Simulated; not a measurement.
AlSiH4S (charge +1): geometry relaxation (part 1 of 2)

AlSiH4S, charge +1, SMILES [SiH2+][AlH][SH], computed with RKS PBE0-D4/def2-TZVP.

Figures and captions count atoms from 1; the log counts them from 0 in places.

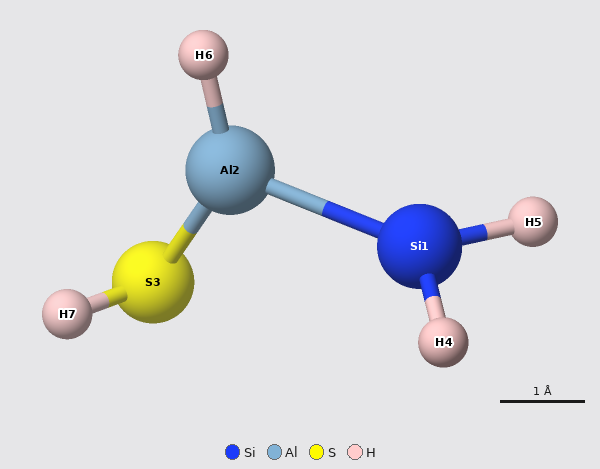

The input geometry (ball-and-stick view, seen at a tilt; atoms are numbered from 1 in the order of the input). Sticks mark near contacts. Bond lengths as drawn: Al–H 1.52 Å, Al–S 2.16 Å, Al–Si 2.54 Å, H–S 1.34 Å and H–Si 1.48 Å.

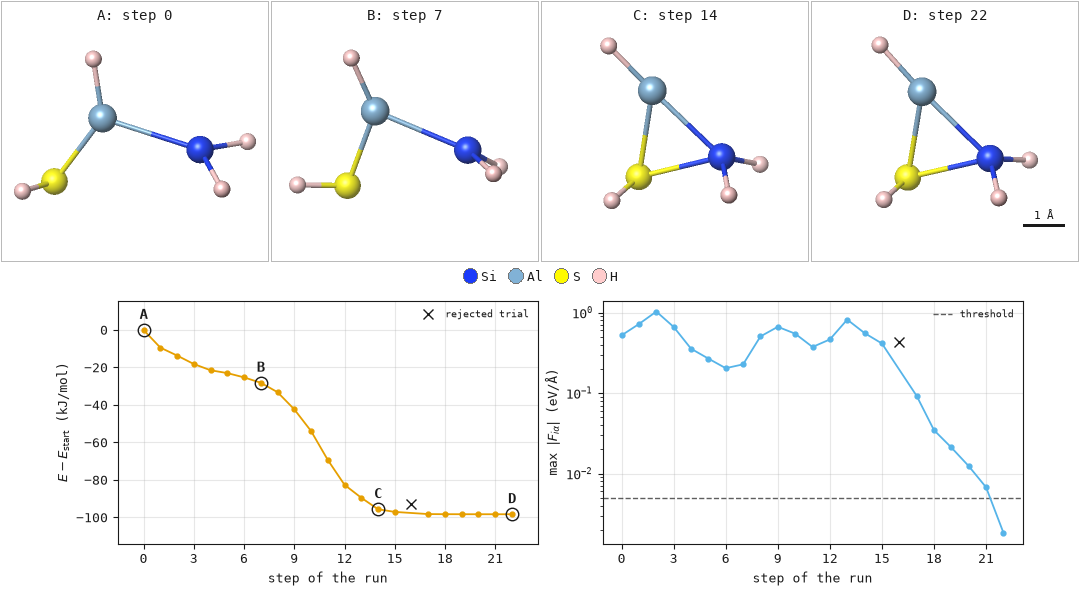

Frames of the relaxation (ball-and-stick view, seen on its broad side) above the curves, on which the letters mark them (the first geometry is step 0 here and step 1 in the log).

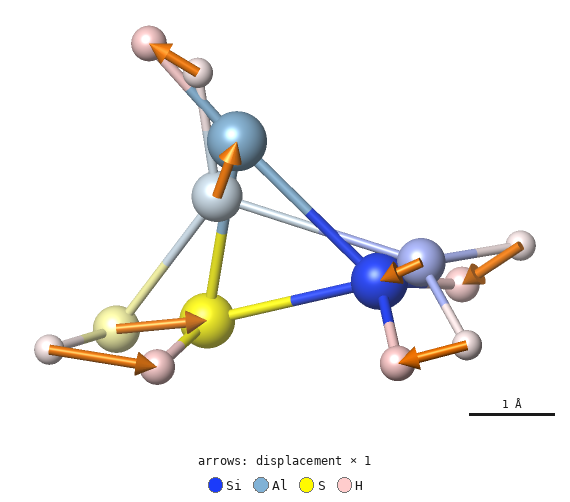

Start (faint) and end (solid) with the displacements as orange arrows, at true length (ball-and-stick view, seen on its broad side). The two geometries are laid on each other by the best rigid fit. Over 22 geometry steps the energy falls by 98.3 kJ/mol. Largest force component: 0.52 eV/Å at the start, 0.0018 eV/Å at the end. The line search rejected the trial step at point 16 (counted from 0) and went back. The atom that moves furthest after the best rigid fit is H7 (1.29 Å). By element the largest moves are H 1.29 Å, S 1.08 Å, Al 0.73 Å, Si 0.55 Å. Among the contacts that change: Si1–S3 3.858 → 2.308 Å, Al2–S3 2.161 → 2.394 Å, Si1–Al2 2.540 → 2.352 Å, Al2–H6 1.525 → 1.558 Å. New bonds form: Si1–S3 (3.86 → 2.31 Å). Among the angles that change: Si1–Al2–H6 113.9° → 174.2°, Si1–Al2–S3 110.0° → 58.2°, H4–Si1–H5 101.0° → 116.4°. (Atoms are counted from 1 in the order of the input.)

These pictures come from the run below.

### Input
```yaml
crystal:
  periodic: [false, false, false]
  atoms:
    - {symbol: Si, position_ang: [-1.134110, 0.734180, -0.904290]}
    - {symbol: Al, position_ang: [0.441100, 0.064290, 0.972920]}
    - {symbol: S, position_ang: [1.110990, -1.970100, 0.686280]}
    - {symbol: H, position_ang: [-0.797040, 1.041870, -2.311240]}
    - {symbol: H, position_ang: [-2.609010, 0.699120, -0.969400]}
    - {symbol: H, position_ang: [0.588780, 1.122090, 2.060820]}
    - {symbol: H, position_ang: [2.399290, -1.691450, 0.464930]}
basis:
  gaussian: {orbitals: def2-TZVP}
total_charge: 1
hamiltonian: {xc: pbe0, dispersion: d4}
relax: {f_tol: 0.005, max_steps: 200}
```

Launch command:
```bash
dft run in.yaml --threads 2 --pin off --events-out ev --progress --plain --max-ram 4352MiB
```

### The program's output
```
Functional definition: PBE0
  name "PBE0"
  cite "Adamo & Barone, J. Chem. Phys. 110, 6158 (1999) doi:10.1063/1.478522"
  cite "Perdew, Burke & Ernzerhof, Phys. Rev. Lett. 77, 3865 (1996) doi:10.1103/PhysRevLett.77.3865"
  parent pbe
  parameter a = 0.25
  parameter kappa = 0.804
  parameter beta = 0.06672455060314922
  exchange = (1 - a)*pbe_x(kappa = kappa, mu = beta*pi^2/3) + a*exact_x
  correlation = pbe_c(beta = beta)
994 factors; their error is unknown
mean field evaluation 1: about -25354.6377 eV, gradient 3.1e1 eV
mean field evaluation 2: about -25333.6739 eV, gradient 6.9e1 eV
mean field evaluation 4: about -25357.3626 eV, gradient 2.5e0 eV
mean field evaluation 8: about -25357.3848 eV, gradient 9.6e-2 eV
mean field evaluation 16: about -25357.4519 eV, gradient 4.1e-5 eV
mean field -25357.45194283 eV, -931.8691710006 hartree, gradient 7.4e-6 eV, S^2 0.000000; 0 other end points of the search recorded, 0 dependent functions left out
the calculation of the forces begins
reference -25357.45197824 eV, -931.8691723020 hartree; 23, 23 occupied and 112, 112 virtual orbitals, 994 factors
relax step   1: F+E_penalty+E_count = -25357.56535161 eV  Δ(F+E_penalty+E_count) = +0.000e0 eV  max|allowed force component| = 5.217e-1 eV/Å  Δτ_max = 0.0000 Å  (27 SCF iters, accepted)
these checks for a lower state are left out or cut short: starts, cluster_reference, orbital_swaps, neighbouring_geometries, increment
994 factors; their error is unknown
mean field -25357.54727116 eV, -931.8726742524 hartree, gradient 1.7e-5 eV, S^2 0.000000; 0 other end points of the search recorded, 0 dependent functions left out
[... from here on the field's lines of each further geometry are left out, up to the last ...]
relax step   2: F+E_penalty+E_count = -25357.66281229 eV  Δ(F+E_penalty+E_count) = -9.746e-2 eV  max|allowed force component| = 7.210e-1 eV/Å  Δτ_max = 0.1914 Å  (33 SCF iters, accepted)
relax step   3: F+E_penalty+E_count = -25357.70662143 eV  Δ(F+E_penalty+E_count) = -4.381e-2 eV  max|allowed force component| = 1.029e0 eV/Å  Δτ_max = 0.1674 Å  (29 SCF iters, accepted)
relax step   4: F+E_penalty+E_count = -25357.75347540 eV  Δ(F+E_penalty+E_count) = -4.685e-2 eV  max|allowed force component| = 6.630e-1 eV/Å  Δτ_max = 0.1017 Å  (29 SCF iters, accepted)
relax step   5: F+E_penalty+E_count = -25357.78798132 eV  Δ(F+E_penalty+E_count) = -3.451e-2 eV  max|allowed force component| = 3.557e-1 eV/Å  Δτ_max = 0.1955 Å  (28 SCF iters, accepted)
relax step   6: F+E_penalty+E_count = -25357.80364555 eV  Δ(F+E_penalty+E_count) = -1.566e-2 eV  max|allowed force component| = 2.680e-1 eV/Å  Δτ_max = 0.1065 Å  (28 SCF iters, accepted)
relax step   7: F+E_penalty+E_count = -25357.82730425 eV  Δ(F+E_penalty+E_count) = -2.366e-2 eV  max|allowed force component| = 2.037e-1 eV/Å  Δτ_max = 0.1950 Å  (28 SCF iters, accepted)
relax step   8: F+E_penalty+E_count = -25357.85710237 eV  Δ(F+E_penalty+E_count) = -2.980e-2 eV  max|allowed force component| = 2.274e-1 eV/Å  Δτ_max = 0.1992 Å  (29 SCF iters, accepted)
relax step   9: F+E_penalty+E_count = -25357.90917203 eV  Δ(F+E_penalty+E_count) = -5.207e-2 eV  max|allowed force component| = 5.053e-1 eV/Å  Δτ_max = 0.1992 Å  (29 SCF iters, accepted)
relax step  10: F+E_penalty+E_count = -25358.00390984 eV  Δ(F+E_penalty+E_count) = -9.474e-2 eV  max|allowed force component| = 6.654e-1 eV/Å  Δτ_max = 0.1951 Å  (29 SCF iters, accepted)
relax step  11: F+E_penalty+E_count = -25358.12367868 eV  Δ(F+E_penalty+E_count) = -1.198e-1 eV  max|allowed force component| = 5.467e-1 eV/Å  Δτ_max = 0.1906 Å  (29 SCF iters, accepted)
relax step  12: F+E_penalty+E_count = -25358.28352456 eV  Δ(F+E_penalty+E_count) = -1.598e-1 eV  max|allowed force component| = 3.737e-1 eV/Å  Δτ_max = 0.1953 Å  (31 SCF iters, accepted)
relax step  13: F+E_penalty+E_count = -25358.42110420 eV  Δ(F+E_penalty+E_count) = -1.376e-1 eV  max|allowed force component| = 4.637e-1 eV/Å  Δτ_max = 0.1957 Å  (28 SCF iters, accepted)
relax step  14: F+E_penalty+E_count = -25358.49269775 eV  Δ(F+E_penalty+E_count) = -7.159e-2 eV  max|allowed force component| = 8.175e-1 eV/Å  Δτ_max = 0.1986 Å  (29 SCF iters, accepted)
relax step  15: F+E_penalty+E_count = -25358.55606242 eV  Δ(F+E_penalty+E_count) = -6.336e-2 eV  max|allowed force component| = 5.561e-1 eV/Å  Δτ_max = 0.1925 Å  (27 SCF iters, accepted)
relax step  16: F+E_penalty+E_count = -25358.57099666 eV  Δ(F+E_penalty+E_count) = -1.493e-2 eV  max|allowed force component| = 4.128e-1 eV/Å  Δτ_max = 0.0702 Å  (28 SCF iters, accepted)
relax step  17: F+E_penalty+E_count = -25358.52562534 eV  Δ(F+E_penalty+E_count) = +4.537e-2 eV  max|allowed force component| = 4.303e-1 eV/Å  Δτ_max = 0.1751 Å  (28 SCF iters, rejected (line search))
relax step  18: F+E_penalty+E_count = -25358.58297694 eV  Δ(F+E_penalty+E_count) = -1.198e-2 eV  max|allowed force component| = 9.239e-2 eV/Å  Δτ_max = 0.0630 Å  (28 SCF iters, accepted)
relax step  19: F+E_penalty+E_count = -25358.58359464 eV  Δ(F+E_penalty+E_count) = -6.177e-4 eV  max|allowed force component| = 3.462e-2 eV/Å  Δτ_max = 0.0086 Å  (28 SCF iters, accepted)
relax step  20: F+E_penalty+E_count = -25358.58374443 eV  Δ(F+E_penalty+E_count) = -1.498e-4 eV  max|allowed force component| = 2.108e-2 eV/Å  Δτ_max = 0.0151 Å  (27 SCF iters, accepted)
relax step  21: F+E_penalty+E_count = -25358.58385542 eV  Δ(F+E_penalty+E_count) = -1.110e-4 eV  max|allowed force component| = 1.239e-2 eV/Å  Δτ_max = 0.0045 Å  (23 SCF iters, accepted)
relax step  22: F+E_penalty+E_count = -25358.58386682 eV  Δ(F+E_penalty+E_count) = -1.139e-5 eV  max|allowed force component| = 6.758e-3 eV/Å  Δτ_max = 0.0021 Å  (21 SCF iters, accepted)
the calculation of the forces begins
reference -25358.46292194 eV, -931.9063237979 hartree; 23, 23 occupied and 112, 112 virtual orbitals, 994 factors
relax step  23: F+E_penalty+E_count = -25358.58386994 eV  Δ(F+E_penalty+E_count) = -3.125e-6 eV  max|allowed force component| = 1.845e-3 eV/Å  Δτ_max = 0.0011 Å  (19 SCF iters, accepted)
994 factors; their error is unknown
mean field -25358.46288801 eV, -931.9063225509 hartree, gradient 6.0e-5 eV, S^2 0.000000; 1 other end points of the search recorded, 0 dependent functions left out
the calculation of the forces begins
reference -25358.46292194 eV, -931.9063237979 hartree; 23, 23 occupied and 112, 112 virtual orbitals, 994 factors
Total energy: -25358.58390387 eV, -931.9107698019 hartree
Atom 0 at    -0.809090     0.298141    -0.775189 Å, force     0.001845    -0.000629     0.001043 eV/Å
Atom 1 at     0.318093     0.753996     1.238307 Å, force    -0.000692    -0.000025     0.000076 eV/Å
Atom 2 at     0.332097    -1.426131     0.250052 Å, force     0.000618     0.000581    -0.001370 eV/Å
Atom 3 at    -0.200957     0.536891    -2.099698 Å, force    -0.000252     0.000035     0.000099 eV/Å
Atom 4 at    -2.218023    -0.143788    -0.769143 Å, force    -0.000672     0.000155     0.000002 eV/Å
Atom 5 at     1.063924     1.206659     2.529077 Å, force    -0.000040     0.000261    -0.000403 eV/Å
Atom 6 at     1.513956    -1.225768    -0.373388 Å, force    -0.000806    -0.000379     0.000554 eV/Å
Dipole moment:     0.141238     0.421874     0.102286 e Å
```

### Trajectory as extended XYZ (Å, eV, eV/Å), 23 frames, from step=1 to step=23
```
7
Properties=species:S:1:pos:R:3:forces:R:3 step=1 energy=-25357.56535
Si   -1.1341    0.7342   -0.9043   -0.1386  -0.1828  -0.2982
Al    0.4411    0.0643    0.9729    0.1141  -0.3323  -0.1709
S     1.1110   -1.9701    0.6863   -0.5217  -0.2233  -0.1941
H    -0.7970    1.0419   -2.3112    0.3575   0.0997  -0.0445
H    -2.6090    0.6991   -0.9694   -0.2155  -0.0806   0.2979
H     0.5888    1.1221    2.0608    0.1156   0.4818   0.3620
H     2.3993   -1.6914    0.4649    0.2885   0.2375   0.0479
7
Properties=species:S:1:pos:R:3:forces:R:3 step=2 energy=-25357.66281
Si   -1.1501    0.6630   -0.9350    0.1018   0.1400   0.1275
Al    0.4530    0.0575    0.9456   -0.2538  -0.2540  -0.1274
S     1.0213   -1.9918    0.5186    0.7210   0.5124  -0.0408
H    -0.6907    1.0711   -2.2960   -0.1272  -0.0709   0.1048
H    -2.6387    0.6419   -0.8686    0.0760  -0.0899  -0.1421
H     0.6619    1.1490    2.0323    0.1585   0.1127   0.0357
H     2.3433   -1.5906    0.6031   -0.6764  -0.3503   0.0422
7
Properties=species:S:1:pos:R:3:forces:R:3 step=3 energy=-25357.70662
Si   -1.1783    0.6827   -0.9262   -0.0293   0.0226   0.0316
Al    0.4407    0.0661    0.9163   -0.0293  -0.1482   0.0167
S     1.0393   -1.9557    0.4226    0.9870   0.4700   0.1760
H    -0.7232    1.1035   -2.2816   -0.0841  -0.0107   0.0818
H    -2.6668    0.6090   -0.8901    0.0966  -0.0452  -0.0907
H     0.7236    1.1531    2.0045    0.0883   0.0120  -0.0594
H     2.3647   -1.6587    0.7545   -1.0293  -0.3005  -0.1561
7
Properties=species:S:1:pos:R:3:forces:R:3 step=4 energy=-25357.75348
Si   -1.1784    0.6540   -0.9137   -0.0297   0.1629   0.0906
Al    0.4380    0.1027    0.9403   -0.0532  -0.0053  -0.0112
S     1.0011   -1.8916    0.3568    0.6630   0.1420   0.1441
H    -0.7119    1.1275   -2.2439   -0.0369  -0.0310   0.0256
H    -2.6594    0.5175   -0.9340    0.0495  -0.0976  -0.0646
H     0.8140    1.1699    2.0176    0.0367   0.0211  -0.0490
H     2.2968   -1.6801    0.7769   -0.6293  -0.1922  -0.1354
```

The PBE0-D4/def2-TZVP relaxation behind this (7 atoms in its input) took 63 s (wall time) on 2 threads of Arm Neoverse V2. The host was shared, and the program was a development build.
